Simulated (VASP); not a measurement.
# Sr₂RuO₄: crystal structure

Sr₂RuO₄, tetragonal, space group I4/mmm (No. 139), with a = 3.799 Å and c = 12.579 Å. The picture shows the structure after relaxing cell and atoms with LDA in VASP.

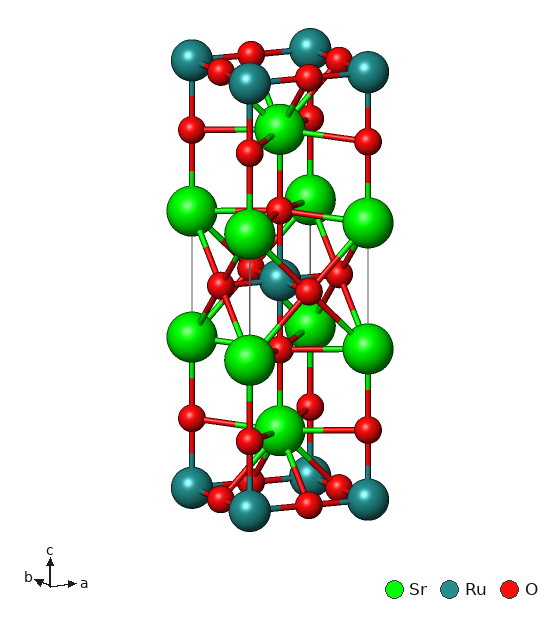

An atom on a face belongs half to this cell, one on an edge a quarter and one at a corner an eighth, since the neighbouring cells share it. That gives:

| element | place | drawn | share of each | atoms |
| --- | --- | --- | --- | --- |
| Sr | on an edge | 8 | 1/4 | 2 |
| Sr | inside | 2 | 1 | 2 |
| Ru | at a corner | 8 | 1/8 | 1 |
| Ru | inside | 1 | 1 | 1 |
| O | on an edge | 16 | 1/4 | 4 |
| O | on a face | 4 | 1/2 | 2 |
| O | inside | 2 | 1 | 2 |

So the cell holds 4 Sr, 2 Ru and 8 O, which is two formula units of Sr₂RuO₄.

Its volume is 181.57 Å³ and the atoms in it weigh 680.61 u, so the density is 680.61 × 1.6605 / 181.57 = 6.22 g/cm³.

Measured cost: 12 min on 8 MPI ranks of Intel Xeon 6975P-C (Granite Rapids), shared host (VASP, cell relaxation, LDA, Sr2RuO4, 7 atoms, k-mesh 14×14×14, cutoff 520 eV).
